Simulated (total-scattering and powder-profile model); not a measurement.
# A simulated diffractometer scan of Mn₂SiSe₄

Mn₂SiSe₄, orthorhombic, space group Pnma (No. 62), a = 13.350 Å, b = 7.801 Å and c = 6.247 Å (computed by DFT). The scan is simulated, not measured: kinematic lines for Cu Kα₁ and Kα₂ radiation, an instrument's peak width, crystallites of 100 nm and a microstrain of 0.02 %, a background and counting noise; each point is the mean of three steps.

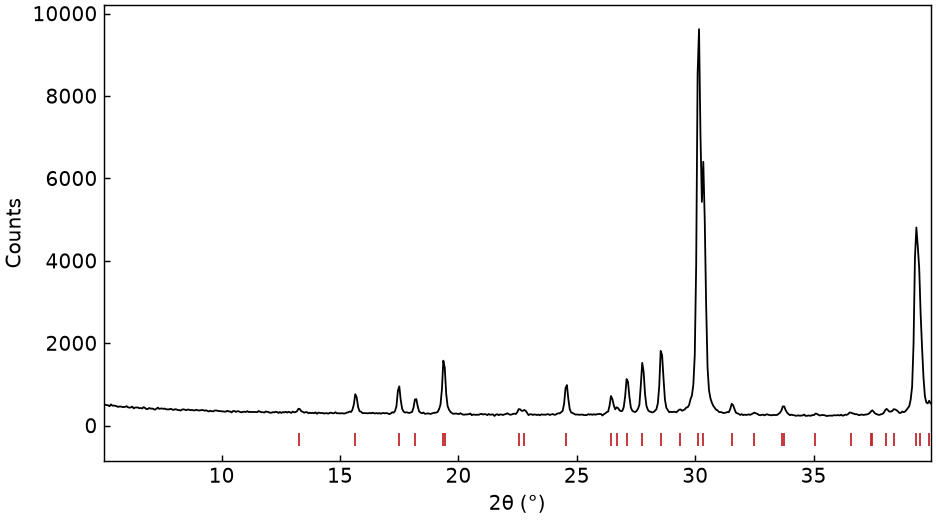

The ticks mark the lines that reach 0.4 % of the strongest. Of the 13 that reach 3 % of the strongest, 12 form maxima of their own and one merges with a neighbour. The highest peak, at 30.14°, is (221) with d = 2.964 Å. Kα₂ sets a second peak of half the height beside each line, 0.10° higher for (402) at 39.5°, where a line is 0.14° wide, so that the two merge. Between the peaks the scan holds about 260 counts, which scatter by about 9 by chance, so lines under some 0.3 % of the highest peak are lost in noise.
